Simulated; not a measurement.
**Ge2H5F: molecular dynamics (part 1 of 3)**

The run: molecular dynamics of Ge2H5F. Method and program: RKS BLYP-d3bjatm/def2-SVP.

The geometry comes from this level: PBE0-D4/def2-TZVP. Figures and captions count atoms from 1; the log counts them from 0 in places.

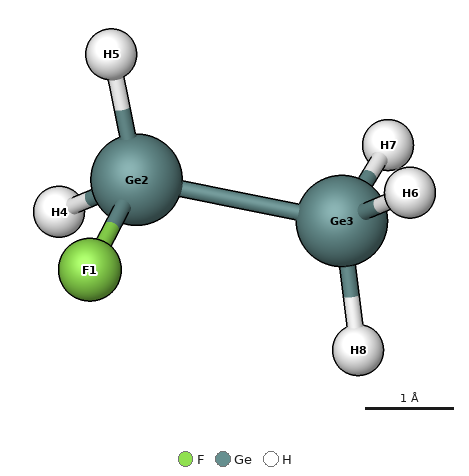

Fig. 1: The input geometry (ball-and-stick view, seen at a tilt; atoms are numbered from 1 in the order of the input). Sticks mark near contacts. Bond lengths as drawn: F–Ge 1.75 Å, Ge–Ge 2.42 Å and Ge–H 1.53 to 1.54 Å.

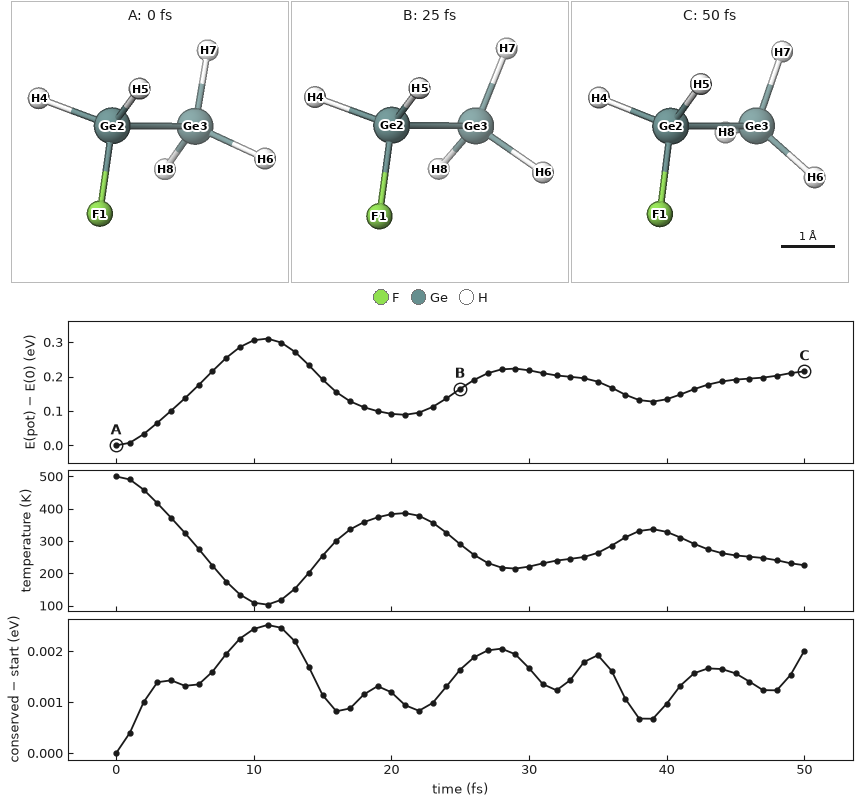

Fig. 2: Frames of the molecular dynamics (ball-and-stick, seen at a tilt) above the curves, on which the letters mark them. The trajectory kept here has 51 frames over 50 fs. The temperature starts at 500 K, ranges from 103 to 500 K and averages 263 K over the second half. The potential energy ends 0.215 eV above its first value. The conserved quantity stays within 0.0025 eV. After an unweighted best fit of the last frame on the first, the root-mean-square displacement is 0.26 Å, and H8 has moved furthest (0.48 Å).

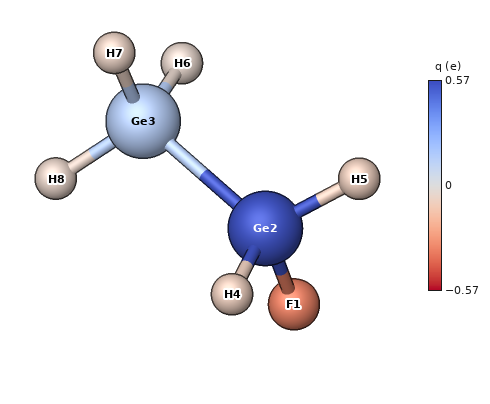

Fig. 3: Mulliken charges, as the colour of each atom (ball-and-stick view, seen at an oblique angle; atoms are numbered from 1 in the order of the input). By element: F −0.34, Ge +0.14 to +0.54 and H −0.09 to −0.05 e.

These pictures come from the run below.

## Input
```yaml
crystal:
  periodic: [false, false, false]
  atoms:
    - {symbol: F, position_ang: [-1.946315, 1.164451, -0.521584]}
    - {symbol: Ge, position_ang: [-0.399940, 0.498761, -0.998600]}
    - {symbol: Ge, position_ang: [0.529394, -0.564590, 0.971939]}
    - {symbol: H, position_ang: [-0.709970, -0.475314, -2.148961]}
    - {symbol: H, position_ang: [0.420918, 1.695247, -1.511311]}
    - {symbol: H, position_ang: [0.723821, 0.477555, 2.080966]}
    - {symbol: H, position_ang: [1.890307, -1.182711, 0.613160]}
    - {symbol: H, position_ang: [-0.416014, -1.670497, 1.458692]}
basis:
  gaussian: {orbitals: def2-SVP}
hamiltonian: {xc: {name: BLYP}, dispersion: d3bjatm}
md: {timestep: 1 fs, n_steps: 50, ensemble: nve, temperature: 500, initial_velocities: maxwell_boltzmann, seed: 989}
```

Command:
```bash
dft run in.yaml --threads 4 --pin off --events-out ev --progress --plain --max-ram 10444MiB
```

## Output
```
Functional definition: BLYP
  name "BLYP"
  cite "Becke, Phys. Rev. A 38, 3098 (1988) doi:10.1103/PhysRevA.38.3098"
  cite "Lee, Yang & Parr, Phys. Rev. B 37, 785 (1988) doi:10.1103/PhysRevB.37.785"
  parameter beta = 0.0042
  parameter a = 0.04918
  parameter b = 0.132
  parameter c = 0.2533
  parameter d = 0.349
  exchange = b88_x(beta = beta)
  correlation = lyp_c(a = a, b = b, c = c, d = d)
1140 factors; their error is unknown
mean field evaluation 1: about -115818.4044 eV, gradient 4.7e1 eV
mean field evaluation 2: about -115805.3418 eV, gradient 1.0e2 eV
mean field evaluation 4: about -115821.4849 eV, gradient 4.4e0 eV
mean field evaluation 8: about -115821.5086 eV, gradient 4.4e-2 eV
mean field evaluation 16: about -115821.4336 eV, gradient 5.1e-5 eV
mean field -115821.43356676 eV, -4256.3591769909 hartree, gradient 5.1e-5 eV, S^2 0.000000; 0 other end points of the search recorded, 0 dependent functions left out
the calculation of the forces begins
reference -115821.43391887 eV, -4256.3591899308 hartree; 39, 39 occupied and 64, 64 virtual orbitals, 1140 factors
md step     0: t =     0.00 fs  T =   500.0 K  F+E_penalty+E_count = -115821.73967329 eV  E_kin = 0.387780 eV  conserved = -115821.35189329 eV  (25 SCF iters)
these checks for a lower state are left out or cut short: starts, cluster_reference, orbital_swaps, neighbouring_geometries, increment
1140 factors; their error is unknown
mean field -115821.42605017 eV, -4256.3589007615 hartree, gradient 2.8e-5 eV, S^2 0.000000; 0 other end points of the search recorded, 0 dependent functions left out
the calculation of the forces begins
reference -115821.42640227 eV, -4256.3589137011 hartree; 39, 39 occupied and 64, 64 virtual orbitals, 1140 factors
md step     1: t =     1.00 fs  T =   490.6 K  F+E_penalty+E_count = -115821.73195353 eV  E_kin = 0.380460 eV  conserved = -115821.35149343 eV  (24 SCF iters, 3 dispersion substeps)
[... from here on the SCF iterations and repeated set-up lines of each step are left out, up to the last step ...]
md step     2: t =     2.00 fs  T =   459.1 K  F+E_penalty+E_count = -115821.70697232 eV  E_kin = 0.356080 eV  conserved = -115821.35089208 eV  (24 SCF iters, 3 dispersion substeps)
md step     3: t =     3.00 fs  T =   416.9 K  F+E_penalty+E_count = -115821.67384256 eV  E_kin = 0.323343 eV  conserved = -115821.35049980 eV  (24 SCF iters, 3 dispersion substeps)
md step     4: t =     4.00 fs  T =   371.7 K  F+E_penalty+E_count = -115821.63874788 eV  E_kin = 0.288285 eV  conserved = -115821.35046265 eV  (25 SCF iters, 3 dispersion substeps)
md step     5: t =     5.00 fs  T =   325.1 K  F+E_penalty+E_count = -115821.60266766 eV  E_kin = 0.252096 eV  conserved = -115821.35057141 eV  (24 SCF iters, 3 dispersion substeps)
md step     6: t =     6.00 fs  T =   275.5 K  F+E_penalty+E_count = -115821.56424082 eV  E_kin = 0.213698 eV  conserved = -115821.35054252 eV  (24 SCF iters, 3 dispersion substeps)
md step     7: t =     7.00 fs  T =   223.9 K  F+E_penalty+E_count = -115821.52390649 eV  E_kin = 0.173612 eV  conserved = -115821.35029414 eV  (24 SCF iters, 3 dispersion substeps)
md step     8: t =     8.00 fs  T =   174.5 K  F+E_penalty+E_count = -115821.48531152 eV  E_kin = 0.135367 eV  conserved = -115821.34994437 eV  (24 SCF iters, 3 dispersion substeps)
md step     9: t =     9.00 fs  T =   134.2 K  F+E_penalty+E_count = -115821.45376000 eV  E_kin = 0.104117 eV  conserved = -115821.34964269 eV  (24 SCF iters, 3 dispersion substeps)
md step    10: t =    10.00 fs  T =   109.0 K  F+E_penalty+E_count = -115821.43402339 eV  E_kin = 0.084568 eV  conserved = -115821.34945491 eV  (25 SCF iters, 3 dispersion substeps)
md step    11: t =    11.00 fs  T =   103.0 K  F+E_penalty+E_count = -115821.42925840 eV  E_kin = 0.079882 eV  conserved = -115821.34937640 eV  (26 SCF iters, 3 dispersion substeps)
md step    12: t =    12.00 fs  T =   117.9 K  F+E_penalty+E_count = -115821.44085755 eV  E_kin = 0.091427 eV  conserved = -115821.34943097 eV  (25 SCF iters, 3 dispersion substeps)
md step    13: t =    13.00 fs  T =   152.5 K  F+E_penalty+E_count = -115821.46794857 eV  E_kin = 0.118248 eV  conserved = -115821.34970013 eV  (25 SCF iters, 3 dispersion substeps)
md step    14: t =    14.00 fs  T =   201.2 K  F+E_penalty+E_count = -115821.50625532 eV  E_kin = 0.156056 eV  conserved = -115821.35019931 eV  (24 SCF iters, 3 dispersion substeps)
md step    15: t =    15.00 fs  T =   254.4 K  F+E_penalty+E_count = -115821.54803875 eV  E_kin = 0.197287 eV  conserved = -115821.35075212 eV  (25 SCF iters, 3 dispersion substeps)
md step    16: t =    16.00 fs  T =   301.4 K  F+E_penalty+E_count = -115821.58480487 eV  E_kin = 0.233733 eV  conserved = -115821.35107149 eV  (24 SCF iters, 3 dispersion substeps)
md step    17: t =    17.00 fs  T =   335.9 K  F+E_penalty+E_count = -115821.61152919 eV  E_kin = 0.260515 eV  conserved = -115821.35101416 eV  (24 SCF iters, 3 dispersion substeps)
md step    18: t =    18.00 fs  T =   358.4 K  F+E_penalty+E_count = -115821.62872893 eV  E_kin = 0.277989 eV  conserved = -115821.35074034 eV  (24 SCF iters, 3 dispersion substeps)
md step    19: t =    19.00 fs  T =   373.4 K  F+E_penalty+E_count = -115821.64014648 eV  E_kin = 0.289569 eV  conserved = -115821.35057743 eV  (25 SCF iters, 3 dispersion substeps)
md step    20: t =    20.00 fs  T =   383.4 K  F+E_penalty+E_count = -115821.64803625 eV  E_kin = 0.297339 eV  conserved = -115821.35069768 eV  (25 SCF iters, 3 dispersion substeps)
md step    21: t =    21.00 fs  T =   386.5 K  F+E_penalty+E_count = -115821.65068092 eV  E_kin = 0.299730 eV  conserved = -115821.35095129 eV  (25 SCF iters, 3 dispersion substeps)
md step    22: t =    22.00 fs  T =   378.3 K  F+E_penalty+E_count = -115821.64445464 eV  E_kin = 0.293394 eV  conserved = -115821.35106070 eV  (24 SCF iters, 3 dispersion substeps)
md step    23: t =    23.00 fs  T =   357.0 K  F+E_penalty+E_count = -115821.62779312 eV  E_kin = 0.276886 eV  conserved = -115821.35090671 eV  (24 SCF iters, 3 dispersion substeps)
md step    24: t =    24.00 fs  T =   325.5 K  F+E_penalty+E_count = -115821.60303643 eV  E_kin = 0.252454 eV  conserved = -115821.35058271 eV  (24 SCF iters, 3 dispersion substeps)
md step    25: t =    25.00 fs  T =   290.0 K  F+E_penalty+E_count = -115821.57517956 eV  E_kin = 0.224927 eV  conserved = -115821.35025215 eV  (24 SCF iters, 3 dispersion substeps)
md step    26: t =    26.00 fs  T =   257.2 K  F+E_penalty+E_count = -115821.54946659 eV  E_kin = 0.199455 eV  conserved = -115821.35001152 eV  (25 SCF iters, 3 dispersion substeps)
md step    27: t =    27.00 fs  T =   232.1 K  F+E_penalty+E_count = -115821.52984879 eV  E_kin = 0.179974 eV  conserved = -115821.34987473 eV  (24 SCF iters, 3 dispersion substeps)
md step    28: t =    28.00 fs  T =   217.6 K  F+E_penalty+E_count = -115821.51864121 eV  E_kin = 0.168800 eV  conserved = -115821.34984092 eV  (25 SCF iters, 3 dispersion substeps)
md step    29: t =    29.00 fs  T =   214.6 K  F+E_penalty+E_count = -115821.51641146 eV  E_kin = 0.166460 eV  conserved = -115821.34995119 eV  (24 SCF iters, 3 dispersion substeps)
md step    30: t =    30.00 fs  T =   220.7 K  F+E_penalty+E_count = -115821.52142634 eV  E_kin = 0.171203 eV  conserved = -115821.35022331 eV  (25 SCF iters, 3 dispersion substeps)
md step    31: t =    31.00 fs  T =   230.9 K  F+E_penalty+E_count = -115821.52958988 eV  E_kin = 0.179053 eV  conserved = -115821.35053721 eV  (24 SCF iters, 3 dispersion substeps)
md step    32: t =    32.00 fs  T =   239.5 K  F+E_penalty+E_count = -115821.53637606 eV  E_kin = 0.185717 eV  conserved = -115821.35065911 eV  (24 SCF iters, 3 dispersion substeps)
md step    33: t =    33.00 fs  T =   244.7 K  F+E_penalty+E_count = -115821.54025404 eV  E_kin = 0.189797 eV  conserved = -115821.35045667 eV  (24 SCF iters, 3 dispersion substeps)
md step    34: t =    34.00 fs  T =   250.6 K  F+E_penalty+E_count = -115821.54445901 eV  E_kin = 0.194358 eV  conserved = -115821.35010084 eV  (24 SCF iters, 3 dispersion substeps)
md step    35: t =    35.00 fs  T =   263.5 K  F+E_penalty+E_count = -115821.55434969 eV  E_kin = 0.204381 eV  conserved = -115821.34996913 eV  (24 SCF iters, 3 dispersion substeps)
md step    36: t =    36.00 fs  T =   285.7 K  F+E_penalty+E_count = -115821.57187135 eV  E_kin = 0.221595 eV  conserved = -115821.35027648 eV  (24 SCF iters, 3 dispersion substeps)
md step    37: t =    37.00 fs  T =   311.6 K  F+E_penalty+E_count = -115821.59248212 eV  E_kin = 0.241655 eV  conserved = -115821.35082669 eV  (24 SCF iters, 3 dispersion substeps)
md step    38: t =    38.00 fs  T =   331.1 K  F+E_penalty+E_count = -115821.60798352 eV  E_kin = 0.256769 eV  conserved = -115821.35121419 eV  (24 SCF iters, 3 dispersion substeps)
md step    39: t =    39.00 fs  T =   336.8 K  F+E_penalty+E_count = -115821.61242430 eV  E_kin = 0.261207 eV  conserved = -115821.35121686 eV  (24 SCF iters, 3 dispersion substeps)
md step    40: t =    40.00 fs  T =   328.3 K  F+E_penalty+E_count = -115821.60552990 eV  E_kin = 0.254608 eV  conserved = -115821.35092231 eV  (24 SCF iters, 3 dispersion substeps)
md step    41: t =    41.00 fs  T =   310.8 K  F+E_penalty+E_count = -115821.59160713 eV  E_kin = 0.241041 eV  conserved = -115821.35056605 eV  (25 SCF iters, 3 dispersion substeps)
md step    42: t =    42.00 fs  T =   291.1 K  F+E_penalty+E_count = -115821.57611714 eV  E_kin = 0.225794 eV  conserved = -115821.35032301 eV  (24 SCF iters, 3 dispersion substeps)
md step    43: t =    43.00 fs  T =   274.3 K  F+E_penalty+E_count = -115821.56296567 eV  E_kin = 0.212737 eV  conserved = -115821.35022880 eV  (24 SCF iters, 3 dispersion substeps)
md step    44: t =    44.00 fs  T =   262.4 K  F+E_penalty+E_count = -115821.55378007 eV  E_kin = 0.203539 eV  conserved = -115821.35024067 eV  (24 SCF iters, 3 dispersion substeps)
md step    45: t =    45.00 fs  T =   255.4 K  F+E_penalty+E_count = -115821.54843546 eV  E_kin = 0.198109 eV  conserved = -115821.35032632 eV  (24 SCF iters, 3 dispersion substeps)
md step    46: t =    46.00 fs  T =   251.5 K  F+E_penalty+E_count = -115821.54552980 eV  E_kin = 0.195044 eV  conserved = -115821.35048619 eV  (25 SCF iters, 3 dispersion substeps)
md step    47: t =    47.00 fs  T =   247.5 K  F+E_penalty+E_count = -115821.54257664 eV  E_kin = 0.191921 eV  conserved = -115821.35065595 eV  (24 SCF iters, 3 dispersion substeps)
md step    48: t =    48.00 fs  T =   240.5 K  F+E_penalty+E_count = -115821.53715653 eV  E_kin = 0.186498 eV  conserved = -115821.35065903 eV  (24 SCF iters, 3 dispersion substeps)
md step    49: t =    49.00 fs  T =   231.0 K  F+E_penalty+E_count = -115821.52952782 eV  E_kin = 0.179171 eV  conserved = -115821.35035654 eV  (24 SCF iters, 3 dispersion substeps)
these checks for a lower state are left out or cut short: starts, cluster_reference, orbital_swaps, neighbouring_geometries, increment
1140 factors; their error is unknown
mean field -115821.22371030 eV, -4256.3514649083 hartree, gradient 2.7e-5 eV, S^2 0.000000; 0 other end points of the search recorded, 0 dependent functions left out
the calculation of the forces begins
reference -115821.22406151 eV, -4256.3514778150 hartree; 39, 39 occupied and 64, 64 virtual orbitals, 1140 factors
1140 factors; their error is unknown
mean field -115821.22371030 eV, -4256.3514649083 hartree, gradient 2.7e-5 eV, S^2 0.000000; 1 other end points of the search recorded, 0 dependent functions left out
the calculation of the forces begins
reference -115821.22406151 eV, -4256.3514778150 hartree; 39, 39 occupied and 64, 64 virtual orbitals, 1140 factors
md step    50: t =    50.00 fs  T =   225.1 K  F+E_penalty+E_count = -115821.52444103 eV  E_kin = 0.174559 eV  conserved = -115821.34988189 eV  (26 SCF iters, 3 dispersion substeps)
Total energy: -115821.52479224 eV, -4256.3625294656 hartree
Atom 0 at    -1.939199     1.228979    -0.531732 Å, force    -0.519351     0.313262     0.077185 eV/Å
Atom 1 at    -0.425541     0.504302    -1.028552 Å, force     0.953946    -0.492415     0.549557 eV/Å
Atom 2 at     0.547730    -0.580801     1.003844 Å, force    -0.069460    -0.381973    -0.905269 eV/Å
Atom 3 at    -0.724546    -0.518878    -2.126842 Å, force    -0.186861    -0.203329    -0.357787 eV/Å
Atom 4 at     0.524974     1.621227    -1.543394 Å, force    -0.104702     0.137249    -0.034063 eV/Å
Atom 5 at     0.344574     0.331430     2.186732 Å, force    -0.017251     0.326455     0.640107 eV/Å
Atom 6 at     1.999621    -0.995161     0.775286 Å, force     0.773175     0.518915    -0.151257 eV/Å
Atom 7 at     0.153763    -2.041706     1.251342 Å, force    -0.829496    -0.218165     0.181527 eV/Å
Dipole moment:     0.270434    -0.099085    -0.085027 e Å
```

## Trajectory as extended XYZ (Å, eV, eV/Å), 51 frames, from step=0 to step=50
```
8
Properties=species:S:1:pos:R:3:forces:R:3 step=0 time_fs=0.0 energy=-115821.73967 temperature=500.0
F    -1.9463    1.1645   -0.5216   -0.6781   0.2884   0.2217
Ge   -0.3999    0.4988   -0.9986    0.3616  -0.1483  -0.1361
Ge    0.5294   -0.5646    0.9719    0.0131   0.0048  -0.0393
H    -0.7100   -0.4753   -2.1490   -0.0291  -0.2144  -0.2316
H     0.4209    1.6952   -1.5113    0.1996   0.2236  -0.1032
H     0.7238    0.4776    2.0810    0.0370   0.1749   0.2181
H     1.8903   -1.1827    0.6132    0.2589  -0.1262  -0.0379
H    -0.4160   -1.6705    1.4587   -0.1630  -0.2029   0.1082
8
Properties=species:S:1:pos:R:3:forces:R:3 step=1 time_fs=1.0 energy=-115821.73195 temperature=490.6
F    -1.9518    1.1694   -0.5196   -0.4640   0.1728   0.1278
Ge   -0.3994    0.4979   -0.9993    0.3719   0.1278  -0.1063
Ge    0.5298   -0.5641    0.9718   -0.2081  -0.2436  -0.1423
H    -0.6853   -0.4921   -2.1393   -0.0808  -0.1963  -0.2746
H     0.4317    1.7100   -1.5117    0.0361  -0.0007  -0.0181
H     0.7042    0.4724    2.0663    0.0814   0.3521   0.4423
H     1.8713   -1.2101    0.6397    0.4846  -0.1131  -0.1238
H    -0.3809   -1.7054    1.4555   -0.2211  -0.0989   0.0950
```

Timing: the run behind this (8 atoms in its input) took 33 s (wall time) on 4 threads of Arm Neoverse V2. The host was shared, so the time is rough. The program was a development build.
